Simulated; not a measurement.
# NiO: constrained or rigid moments?

NiO, cubic, space group Fm3̄m (No. 225); a = 4.172 Å. Both sets of couplings belong to the same antiferromagnetic state, computed with PBEsol+U (a plane-wave cutoff of 420 eV and 12 × 12 × 6 k-points for the magnetic cell of 4 atoms), with U = 6 eV on Ni d. One comes from small turns of the moments, whose directions were held while everything else could respond; the other from the magnetic force theorem: the moments turn rigidly by small angles and nothing else responds. Energies follow E = −Σ J(ij) e(i)·e(j) with each pair counted twice, so J > 0 favours parallel moments.

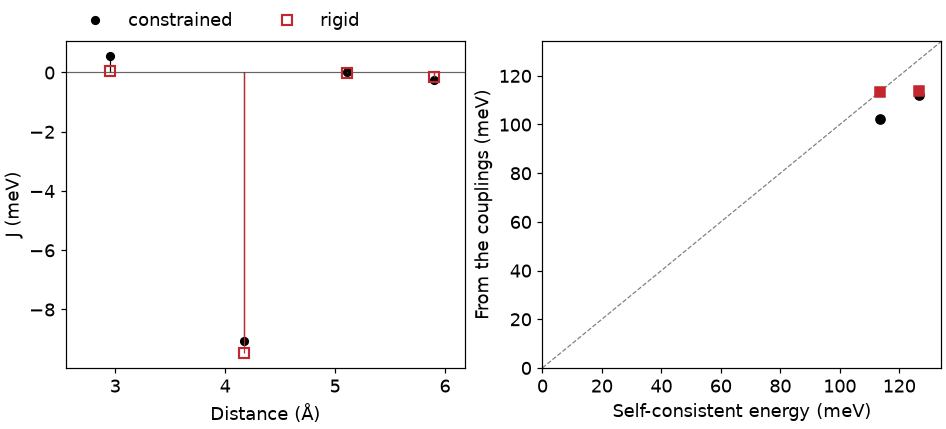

At 4.17 Å, where coupling is strongest, J is −9.07 meV with constrained and −9.47 meV with rigid moments. The second plot sets the energies of two other collinear orders, as the couplings predict them, against self-consistent runs (all per magnetic atom and from this state). The constrained set is off by 14.7 meV at most, the rigid one by 13.0 meV, and the rigid set is closer for every order, which can also be errors that cancel. Rigid moments are the cheaper approximation; they can miss the size of a coupling and at times its sign. The measured Néel temperature is about 523 K (arXiv:1210.6675).

What the underlying runs cost (PBEsol+U, spin-polarised, NiO, cutoff 420 eV), all on 4 threads of Intel Xeon Platinum 8259CL at 2.50GHz (Skylake/Cascade Lake), shared host:

| run | atoms | k-mesh | runs | wall time |
| --- | --- | --- | --- | --- |
| SCF | 2 | 12×12×12 | 1 | 3.5 s |
| SCF | 4 | 12×6×12 | 1 | 2.4 s |
| SCF, exchange couplings and bands, from a saved state | 4 | 12×12×6 | 2 | 35 s to 8.9 min each |

Each time is that of one step. Some steps read the files of earlier runs, which need not all be listed here.
